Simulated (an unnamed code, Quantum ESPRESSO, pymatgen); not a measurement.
# TiO2 (Rutile): is the PBE cell converged?

The experiment: a structure determination of TiO2 (Rutile) (American Mineralogist 80 448 1995; from the Crystallography Open Database) gives coordinates of symmetry P4_2/mnm and, in the standard setting, a = 4.5922 Å, c = 2.9574 Å, at 300 K. Of 7 other database entries left by a screen for date, conditions and known doubts (one for each paper, copies merged, outliers from papers on other subjects dropped), 7 agree within 0.3 % on the edges; their volumes differ by -0.1 to +0.1 %. The database also has entries of this formula in I4_1/amd, Pbca and Pbcn, which weren't examined. The calculations give a static lattice, without the thermal and zero-point expansion that the measured cell holds, so a cell somewhat smaller than measured can be the better one. Before PBE is judged against this, how far do numerical settings and the program move its result?

Main program and level: unnamed code; plane-wave DFT, scalar-relativistic, without spin-orbit coupling; levels PBE, program as each step says.

### 1. Starting point

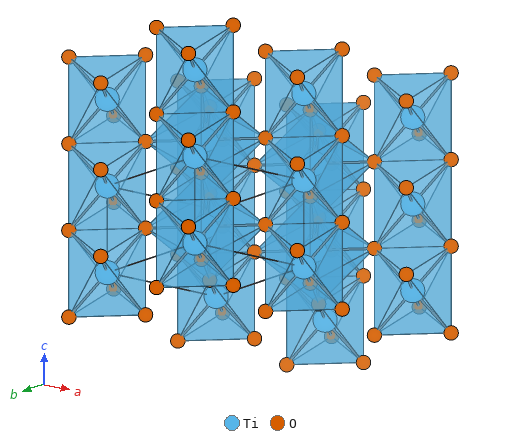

The cell as given, from a free direction (titanium blue, oxygen orange). 2×1×2 cells are drawn. Some periodic images of atoms are drawn too.

### 2. PBE, the base run

PBE is the base level; it sets the cell against which the other runs are read. The cutoff is 420 eV.

input.yaml

```yaml
crystal:
  lattice:
    - [4.5922, 0.0, 0.0]
    - [0.0, 4.5922, 0.0]
    - [0.0, 0.0, 2.9574]
  atoms:
    - { symbol: Ti, position: [0.0, 0.0, 0.0] }
    - { symbol: Ti, position: [0.5, 0.5, 0.5] }
    - { symbol: O, position: [0.30496, 0.30496, 0.0] }
    - { symbol: O, position: [0.19504, 0.80496, 0.5] }
    - { symbol: O, position: [0.69504, 0.69504, 0.0] }
    - { symbol: O, position: [0.80496, 0.19504, 0.5] }
kpoints:
  mp_grid: { grid: [6, 6, 9] }
scf:
  occupations: { method: fermi_dirac, width: 0.05 }
hamiltonian:
  xc: pbe
  pseudopotentials: { kind: paw, paw: { folder: soft_1 } }
relax:
  f_tol: 0.01
  max_steps: 60
  cell: { stress_tol: 0.02 }
output:
  forces: true
  stress: true
  write_density: true
  write_potential: true
  elf: true
  volumetric_format: npy
```

Launch:

```sh
$ dft run input.yaml --threads 4 --pin off --max-ram 10240MiB --backend cpu --events-out ev --progress --plain --runs-dir out
```

Numbers of over 12 decimals in the logs are rounded to 6 here.

The log of the run:

```text
Engine: dft, x86_64-unknown-linux-gnu
Pseudopotentials: kind: paw
Pseudopotential: Ti, paw, valence charge 12, recommended cutoff 420 eV (normal), soft_1/Ti.paw
Pseudopotential: O, paw, valence charge 6, recommended cutoff 420 eV (normal), soft_1/O.paw
Functional definition: PBE
  parameter kappa = 0.804
  parameter beta = 0.066725
  exchange = pbe_x(kappa = kappa, mu = beta*pi^2/3)
  correlation = pbe_c(beta = beta)
Crystal: 6 atoms, lattice volume = 62.367 Å³
Basis set: ecut = 420 eV, 1217 PW (Γ), exchange–correlation on 64×64×40 points (8 copies of the dense FFT grid, shifted against one another)
Bands: 30, of which v1, the nominal top of the filled ones, is band 24 counted from 1 (23 counted from 0)
Symmetry: 16 space group operations
Space group: P42/mnm (ITA 136), of the structure as read, at distance tolerance 4.0e-5 Å
k-points: 50 of 324
Non-local potential: Ti, projectors of the file, l = 0: 3, l = 1: 2, l = 2: 3, l = 3: 1
Non-local potential: O, projectors of the file, l = 0: 2, l = 1: 2, l = 2: 1
PAW form: soft (Blöchl's): semilocal exchange-correlation on the pseudo side does not see the compensation charge
PAW one-centre angular grid: Ti, 590 points (default); XC on 64 Gauss nodes
PAW one-centre angular grid: O, 110 points (default); XC on 64 Gauss nodes
Initial density: superposition of atomic densities (chi_scale 0.1, normalization cell, long waves kept (reshape's long-wave potential 0.00 eV rms))
Initial wavefunctions: pseudopotential atomic-orbital guess
Functional: x = pbe(κ = 0.804, μ = 0.219515), c = pbe(β = 0.066725)
SCF iter   1: F=—  HF=-7277.523484 eV  |F-HF|=—  |Δ(HF+E_count)|=         —  Δρ=6.57e-2  dr2=2.62e0  ethr=3.10e-3  ⟨swp⟩=5.1  Hψ=5059  notcnv=0
preconditioner: auto → Resta (q_TF=auto, 2.612 Å⁻¹)  ε∞=8.5  [insulator: Δε(μ)=2.159 eV  Ē_g=9.709 eV  σ=0.050 eV  W_gap=1.00  n_scr=18 (ndim 8)  ℏωp=26.6 eV  f_vac=0.000  D(μ)=0.00/eV (n_scr^D=0)  ε∞_Penn≈8.5]
SCF iter   2: F=—  HF=-7277.302703 eV  |F-HF|=—  |Δ(HF+E_count)|=   2.21e-1  Δρ=3.43e-2  dr2=6.93e-1  ethr=3.10e-3  ⟨swp⟩=2.9  Hψ=2837  notcnv=0  defer=61
SCF iter   3: F=—  HF=-7277.281753 eV  |F-HF|=—  |Δ(HF+E_count)|=   2.09e-2  Δρ=8.20e-3  dr2=4.75e-2  ethr=1.44e-3  ⟨swp⟩=2.7  Hψ=2448  notcnv=0  defer=61
SCF iter   4: F=—  HF=-7277.291474 eV  |F-HF|=—  |Δ(HF+E_count)|=   9.72e-3  Δρ=1.95e-3  dr2=2.93e-3  ethr=9.90e-5  ⟨swp⟩=2.0  Hψ=2483  notcnv=0  defer=60
SCF iter   5: F=—  HF=-7277.293469 eV  |F-HF|=—  |Δ(HF+E_count)|=   1.99e-3  Δρ=3.62e-4  dr2=8.64e-5  ethr=6.11e-6  ⟨swp⟩=2.0  Hψ=2024  notcnv=0  defer=60
SCF iter   6: F=—  HF=-7277.293596 eV  |F-HF|=—  |Δ(HF+E_count)|=   1.27e-4  Δρ=1.01e-4  dr2=6.63e-6  ethr=1.80e-7  ⟨swp⟩=2.1  Hψ=2283  notcnv=0  defer=60
SCF iter   7: F=—  HF=-7277.293603 eV  |F-HF|=—  |Δ(HF+E_count)|=   6.80e-6  Δρ=2.85e-5  dr2=5.04e-7  ethr=1.38e-8  ⟨swp⟩=2.0  Hψ=2088  notcnv=0  defer=60
SCF iter   8: F=-7277.293603 eV  HF=-7277.293603 eV  |F-HF|=1.19e-8  |Δ(HF+E_count)|=   4.85e-7  Δρ=5.76e-6  dr2=1.36e-8  ethr=2.08e-10  ⟨swp⟩=8.0  Hψ=8855  notcnv=0
SCF 1 converged in 8 iterations: F = -7277.293603 eV  dr2 = 1.36e-8
  greatest PAW one-centre occupation: 0.999 electrons in one spin orbital (limit 2), on the Ti atom at site 0 (counted from 0), in its partial waves of l = 0
relax step   1: F+E_penalty+E_count = -7277.29360307 eV  Δ(F+E_penalty+E_count) = +0.000e0 eV  max|allowed force component| = 7.110e-2 eV/Å  Δτ_max = 0.0000 Å  P = +5.394 GPa  Ω = 62.367 Å³  (8 SCF iters, dr2 threshold 1.00e-7 eV, accepted)
[... from here on, the SCF cycles and remarks between the steps are left out ...]
relax step   2: F+E_penalty+E_count = -7277.31371374 eV  Δ(F+E_penalty+E_count) = -2.011e-2 eV  max|allowed force component| = 3.073e-2 eV/Å  Δτ_max = 0.0033 Å  P = +1.469 GPa  Ω = 63.395 Å³  energy of the carried Pulay correction = -2.783e-3 eV  (6 SCF iters, dr2 threshold 6.00e-7 eV, accepted)
relax step   3: F+E_penalty+E_count = -7277.31480435 eV  Δ(F+E_penalty+E_count) = -1.091e-3 eV  max|allowed force component| = 1.650e-2 eV/Å  Δτ_max = 0.0028 Å  P = -0.046 GPa  Ω = 63.829 Å³  energy of the carried Pulay correction = -3.943e-3 eV  (5 SCF iters, dr2 threshold 6.00e-7 eV, accepted)
relax step   4: F+E_penalty+E_count = -7277.31487508 eV  Δ(F+E_penalty+E_count) = -7.072e-5 eV  max|allowed force component| = 1.427e-2 eV/Å  Δτ_max = 0.0003 Å  P = -0.064 GPa  Ω = 63.851 Å³  energy of the carried Pulay correction = -4.003e-3 eV  (4 SCF iters, dr2 threshold 3.64e-7 eV, accepted)
relax step   5: F+E_penalty+E_count = -7277.31492127 eV  Δ(F+E_penalty+E_count) = -4.620e-5 eV  max|allowed force component| = 1.115e-4 eV/Å  Δτ_max = 0.0011 Å  P = +0.000 GPa  Ω = 63.859 Å³  energy of the carried Pulay correction = -4.023e-3 eV  (5 SCF iters, dr2 threshold 1.03e-7 eV, accepted)
relax step   6: F+E_penalty+E_count = -7277.31973824 eV  Δ(F+E_penalty+E_count) = -4.817e-3 eV  max|allowed force component| = 8.701e-5 eV/Å  Δτ_max = 0.0000 Å  P = +0.137 GPa  Ω = 63.859 Å³  stress off target by 1.65e-1 GPa  SCF on the basis re-selected at this cell (its energy is not comparable with the rows above)  (7 SCF iters)
relax step   7: F+E_penalty+E_count = -7277.31963971 eV  Δ(F+E_penalty+E_count) = +9.853e-5 eV  max|allowed force component| = 8.307e-7 eV/Å  Δτ_max = 0.0002 Å  P = +0.004 GPa  Ω = 63.904 Å³  energy of the carried Pulay correction = -1.239e-4 eV  (4 SCF iters, dr2 threshold 6.80e-8 eV, accepted)
relax step   8: F+E_penalty+E_count = -7277.31976071 eV  Δ(F+E_penalty+E_count) = -1.210e-4 eV  max|allowed force component| = 2.500e-6 eV/Å  Δτ_max = 0.0000 Å  P = +0.005 GPa  Ω = 63.904 Å³  stress off target by 7.55e-3 GPa  SCF on the basis re-selected at this cell (its energy is not comparable with the rows above)  (7 SCF iters)
basis re-selected at this cell: Δ(F+E_penalty+E_count) = -1.210e-4 eV, ΔP = +0.002 GPa vs the last step (what re-selecting the basis moved, of the pressure what is left beyond the Pulay correction that the steps carried, after the strain that the cell walked since its last selection, with what the two solves' SCF thresholds leave and, on support functions, any second-order correction that the steps lacked; it is no m [...]
SCF converged after 7 iterations
Free energy (F): -7277.319761 eV
Harris-Foulkes:  -7277.319761 eV  (|F-HF|=1.82e-12)
Internal energy: -7277.319761 eV  (E = F + TS)
E sigma→0 (E₀):  -7277.319761 eV
Fermi energy:    9.591124 eV
--- Per-component energies (eV) ---
  E_band       = -410.525213
  E_kinetic    = 1229.526577
  E_local      = -3238.569610  (includes V_loc(G=0)·N_el)
  E_nonlocal   = 322.467906
  E_hartree    = 1222.852724
  E_xc         = -519.999297
  E_vxc        = -658.052107  (∫ρ·V_xc dr)
  E_paw        = -2729.333277  (= ΣΔE_a)
  E_vpaw       = -511.606401  (= ΣTr[D̂ρ^β])
  E_aug_tail   = 0.002983  (compensation charges beyond the density's cutoff)
  E_ewald      = -3564.267766
  E_smearing   = -0.000000  (= −TS)
  E_closure    = 0.000000  (closes the sum)
  Σ components = -7277.319761   (vs F -7277.319761, Δ=0.00e0)
--- Forces (eV/Å), atoms counted from 1 ---
  atom   1  Ti    -0.00000000     0.00000000     0.00000000
  atom   2  Ti    -0.00000000     0.00000000     0.00000000
  atom   3  O      0.00000250     0.00000250    -0.00000000
  atom   4  O     -0.00000250     0.00000250    -0.00000000
  atom   5  O     -0.00000250    -0.00000250     0.00000000
  atom   6  O      0.00000250    -0.00000250     0.00000000
  max |Σ_I F_I| component: 4.15e-18 eV/Å
--- Stress (GPa, compression-positive) ---
        0.007552       0.000000       0.000000
        0.000000       0.007552       0.000000
        0.000000       0.000000       0.000241
  P = ⅓ Tr σ = 0.0051 GPa (0.051 kbar)
--- Band table (eV; the first three rows and the last of 50) ---
  k-point 0: bands = [... 20 lower, 8.0295, 8.2636, 8.2636, 8.6821, 10.5457, 10.8298, 11.0981, 11.1742, ... 2 higher]
  k-point 1: bands = [... 20 lower, 7.5240, 8.0221, 8.0221, 8.6349, 10.8425, 10.9464, 11.0114, 11.3261, ... 2 higher]
  k-point 2: bands = [... 20 lower, 6.8599, 7.4242, 7.4242, 8.3920, 10.8911, 11.1571, 11.3654, 11.6786, ... 2 higher]
  k-point 49: bands = [... 20 lower, 7.4425, 7.4425, 7.9868, 7.9868, 11.2872, 11.2872, 11.8355, 11.8355, ... 2 higher]
--- Relaxed structure (6 steps of the walk, 6 accepted, 2 SCFs on fresh bases) ---
  F+E_penalty+E_count = -7277.31976071 eV   max|allowed force component| = 2.500e-6 eV/Å   (the final SCF, on the basis selected at the relaxed cell)
  cell:  # Å, volume = 63.9041 Å³
    - [4.643526, 0.0, 0.0]
    - [0.0, 4.643526, 0.0]
    - [0.0, 0.0, 2.963690]
  atoms:
    - { symbol: Ti, position: [0, 0, 0.0] }
    - { symbol: Ti, position: [0.5, 0.5, 0.500000] }
    - { symbol: O, position: [0.305120, 0.305120, 0.0] }
    - { symbol: O, position: [0.194880, 0.805120, 0.500000] }
    - { symbol: O, position: [0.694880, 0.694880, 0.0] }
    - { symbol: O, position: [0.805120, 0.194880, 0.500000] }
```

Wall time 5.7 s (4 threads of Intel Xeon 6975P-C (Granite Rapids), shared host); peak memory 0.48 GiB; 21 s of CPU time.

Relaxation path:

| step | energy less that of the first step (eV) | largest force component (eV/Å) | pressure (GPa) | volume (Å³) |
| --- | --- | --- | --- | --- |
| 1 | 0.0000 | 0.0711 | 5.39 | 62.37 |
| 2 | -0.0201 | 0.0307 | 1.47 | 63.40 |
| 3 | -0.0212 | 0.0165 | -0.05 | 63.83 |
| 4 | -0.0213 | 0.0143 | -0.06 | 63.85 |
| 5 | -0.0213 | 0.0001 | 0.00 | 63.86 |
| 6* | -0.0261 | 0.0001 | 0.14 | 63.86 |
| 7 | -0.0260 | 0.0000 | 0.00 | 63.90 |
| 8* | -0.0262 | 0.0000 | 0.01 | 63.90 |

Relaxation steps marked * repeat the geometry before them on a plane-wave basis chosen anew for their cell, so energy and pressure can jump there.

Forces are held to the 16 operations that the run works with; a distortion that breaks them can't arise in this run.

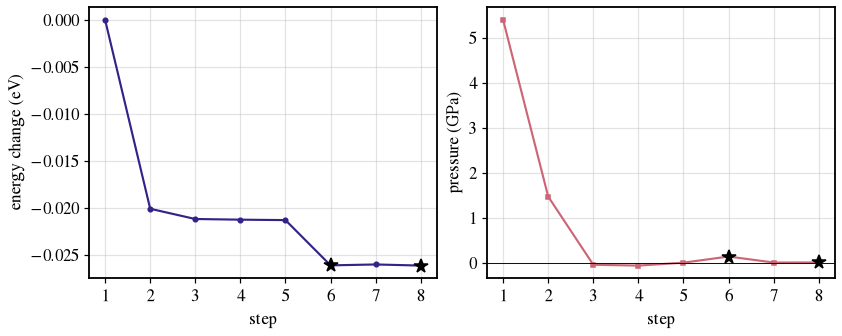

Energy and pressure along the relaxation. Stars mark steps on a basis chosen anew.

| conventional cell, symmetrised | before | after | change |
| --- | --- | --- | --- |
| a (Å) | 4.592 | 4.644 | +1.1 % |
| b (Å) | 4.592 | 4.644 | +1.1 % |
| c (Å) | 2.957 | 2.964 | +0.2 % |
| volume (Å³/atom) | 10.39 | 10.65 | +2.5 % |

The relaxed structure:

```xyz
6
Lattice="4.6435 0.0000 0.0000 0.0000 4.6435 0.0000 0.0000 0.0000 2.9637" Properties=species:S:1:pos:R:3 pbc="T T T"
Ti    0.0000    0.0000    0.0000
Ti    2.3218    2.3218    1.4818
O     1.4168    1.4168    0.0000
O     0.9049    3.7386    1.4818
O     3.2267    3.2267    0.0000
O     3.7386    0.9049    1.4818
```

Conventional cell: a = 4.6435 Å (+1.12 %), c = 2.9637 Å (+0.21 %); volume 10.651 Å³ an atom.

PBE: volume error +2.5 %.

### 3. PBE, cutoff 300 eV

This run takes the base input with another plane-wave cutoff. Stress converges more slowly with the basis than energy does, so cells feel a low cutoff first.

Edit input.yaml of step 2 so:

```diff
@@ -26,5 +26,3 @@
   stress: true
-  write_density: true
-  write_potential: true
-  elf: true
-  volumetric_format: npy
+basis:
+  ecutwfc: 300
```

The log of the run:

```text
Warning: basis.ecutwfc = 300 eV is below the records' recommended 420 eV, and the density's cutoff is lower with it unless basis.ecutrho_ratio is high enough to keep the records' density cutoff: compare with a run at a higher cutoff
[...]
Crystal: 6 atoms, lattice volume = 62.367 Å³
[...]
cell:  # Å, volume = 63.5979 Å³
    - [4.634981, 0, 0.0]
    - [0, 4.634981, 0.0]
    - [0.0, 0.0, 2.960376]
  atoms:
    - { symbol: Ti, position: [0, 0, 0.0] }
    - { symbol: Ti, position: [0.500000, 0.500000, 0.5] }
    - { symbol: O, position: [0.305221, 0.305221, 0.0] }
    - { symbol: O, position: [0.194779, 0.805221, 0.5] }
    - { symbol: O, position: [0.694779, 0.694779, 0.0] }
    - { symbol: O, position: [0.805221, 0.194779, 0.5] }
[key lines of the parts left out:]
SCF converged after 6 iterations
Free energy (F): -7275.899630 eV
Fermi energy:    9.669397 eV
P = ⅓ Tr σ = 0.0007 GPa (0.007 kbar)
```

Elapsed: 8.3 s, on 4 threads; peak memory 0.44 GiB; 29 s of CPU time.

Conventional cell: a = 4.6350 Å (+0.93 %), c = 2.9604 Å (+0.10 %); volume 10.600 Å³ an atom.

PBE, cutoff 300 eV: volume error +2.0 %, against +2.5 % for PBE; the edges move by 0.18 % at most.

### 4. PBE, cutoff 600 eV

This run takes the base input with another plane-wave cutoff. Stress converges more slowly with the basis than energy does, so cells feel a low cutoff first.

Edit input.yaml of step 3 so:

```diff
@@ -27,2 +27,2 @@
 basis:
-  ecutwfc: 300
+  ecutwfc: 600
```

The log of the run:

```text
[...]
Crystal: 6 atoms, lattice volume = 62.367 Å³
Basis set: ecut = 600 eV, 2063 PW (Γ), exchange–correlation on 80×80×48 points (8 copies of the dense FFT grid, shifted against one another)
Bands: 30, of which v1, the nominal top of the filled ones, is band 24 counted from 1 (23 counted from 0)
Symmetry: 16 space group operations
[...]
k-points: 50 of 324
[...]
cell:  # Å, volume = 63.9039 Å³
    - [4.643561, 0, 0.0]
    - [0, 4.643561, 0.0]
    - [0.0, 0.0, 2.963637]
  atoms:
    - { symbol: Ti, position: [0, 0, 0.0] }
    - { symbol: Ti, position: [0.500000, 0.500000, 0.5] }
    - { symbol: O, position: [0.305123, 0.305123, 0.0] }
    - { symbol: O, position: [0.194877, 0.805123, 0.5] }
    - { symbol: O, position: [0.694877, 0.694877, 0.0] }
    - { symbol: O, position: [0.805123, 0.194877, 0.5] }
[key lines of the parts left out:]
SCF converged after 5 iterations
Free energy (F): -7277.338152 eV
Fermi energy:    9.590678 eV
P = ⅓ Tr σ = 0.0022 GPa (0.022 kbar)
```

Elapsed: 7.5 s, on 4 threads; peak memory 0.55 GiB.

Conventional cell: a = 4.6436 Å (+1.12 %), c = 2.9636 Å (+0.21 %); volume 10.651 Å³ an atom.

PBE, cutoff 600 eV: volume error +2.5 %, against +2.5 % for PBE; the edges move by 0.00 % at most.

### 5. PBE, k-mesh 8×8×12

This run takes the base input with another k-mesh, to see whether the cell has converged in Brillouin-zone sampling.

Edit input.yaml of step 4 so:

```diff
@@ -13,3 +13,3 @@
 kpoints:
-  mp_grid: { grid: [6, 6, 9] }
+  mp_grid: { grid: [8, 8, 12] }
 scf:
@@ -26,3 +26 @@
   stress: true
-basis:
-  ecutwfc: 600
```

The log of the run:

```text
[...]
Crystal: 6 atoms, lattice volume = 62.367 Å³
Basis set: ecut = 420 eV, 1217 PW (Γ), exchange–correlation on 64×64×40 points (8 copies of the dense FFT grid, shifted against one another)
Bands: 30, of which v1, the nominal top of the filled ones, is band 24 counted from 1 (23 counted from 0)
Symmetry: 16 space group operations
[...]
k-points: 105 of 768
[...]
cell:  # Å, volume = 63.9043 Å³
    - [4.643540, 0, 0.0]
    - [0, 4.643540, 0.0]
    - [0.0, 0.0, 2.963682]
  atoms:
    - { symbol: Ti, position: [0, 0, 0.0] }
    - { symbol: Ti, position: [0.5, 0.5, 0.5] }
    - { symbol: O, position: [0.305121, 0.305121, 0.0] }
    - { symbol: O, position: [0.194879, 0.805121, 0.5] }
    - { symbol: O, position: [0.694879, 0.694879, 0.0] }
    - { symbol: O, position: [0.805121, 0.194879, 0.5] }
[key lines of the parts left out:]
SCF converged after 7 iterations
Free energy (F): -7277.319714 eV
Fermi energy:    9.594008 eV
P = ⅓ Tr σ = 0.0049 GPa (0.049 kbar)
```

Wall time 13 s (4 threads); peak memory 0.53 GiB.

Conventional cell: a = 4.6435 Å (+1.12 %), c = 2.9637 Å (+0.21 %); volume 10.651 Å³ an atom.

PBE, k-mesh 8×8×12: volume error +2.5 %, against +2.5 % for PBE; the edges move by 0.00 % at most.

### 6. PBE, norm-conserving

Norm-conserving potentials replace PAW as a check on the core treatment; they need a much higher cutoff.

Edit input.yaml of step 5 so:

```diff
@@ -13,3 +13,3 @@
 kpoints:
-  mp_grid: { grid: [8, 8, 12] }
+  mp_grid: { grid: [6, 6, 9] }
 scf:
@@ -18,3 +18,3 @@
   xc: pbe
-  pseudopotentials: { kind: paw, paw: { folder: soft_1 } }
+  pseudopotentials: { kind: nc }
 relax:
```

The log of the run:

```text
[...]
Crystal: 6 atoms, lattice volume = 62.367 Å³
Basis set: ecut = 1240 eV, 6225 PW (Γ), exchange–correlation on 108×108×72 points (8 copies of the dense FFT grid, shifted against one another)
Bands: 30, of which v1, the nominal top of the filled ones, is band 24 counted from 1 (23 counted from 0)
Symmetry: 16 space group operations
[...]
k-points: 50 of 324
[...]
cell:  # Å, volume = 63.8668 Å³
    - [4.642171, 0, 0.0]
    - [0, 4.642171, 0.0]
    - [0.0, 0.0, 2.963694]
  atoms:
    - { symbol: Ti, position: [0, 0, 0.0] }
    - { symbol: Ti, position: [0.5, 0.5, 0.5] }
    - { symbol: O, position: [0.305133, 0.305133, 0.0] }
    - { symbol: O, position: [0.194867, 0.805133, 0.5] }
    - { symbol: O, position: [0.694867, 0.694867, 0.0] }
    - { symbol: O, position: [0.805133, 0.194867, 0.5] }
[key lines of the parts left out:]
SCF converged after 8 iterations
Free energy (F): -5101.884476 eV
Fermi energy:    9.654559 eV
P = ⅓ Tr σ = 0.0010 GPa (0.010 kbar)
```

It took 32 s on 4 threads; peak memory 0.76 GiB.

Conventional cell: a = 4.6422 Å (+1.09 %), c = 2.9637 Å (+0.21 %); volume 10.644 Å³ an atom.

PBE, norm-conserving: volume error +2.4 %, against +2.5 % for PBE; the edges move by 0.03 % at most.

(Part 1 of 2 ends here.)

[Logs are printed without paths, hosts, clocks, repeated set-up lines and the standing remarks that a program may print on its own settings, such as how far it seeks lower states.]

[Hosts, paths, dates, database ids (printed as entryN), source tags and the programs' standing remarks are cut or masked in the printed files.]

[Quantum ESPRESSO's closing line is left out.]

[This study's Quantum ESPRESSO runs used version 7.5.]
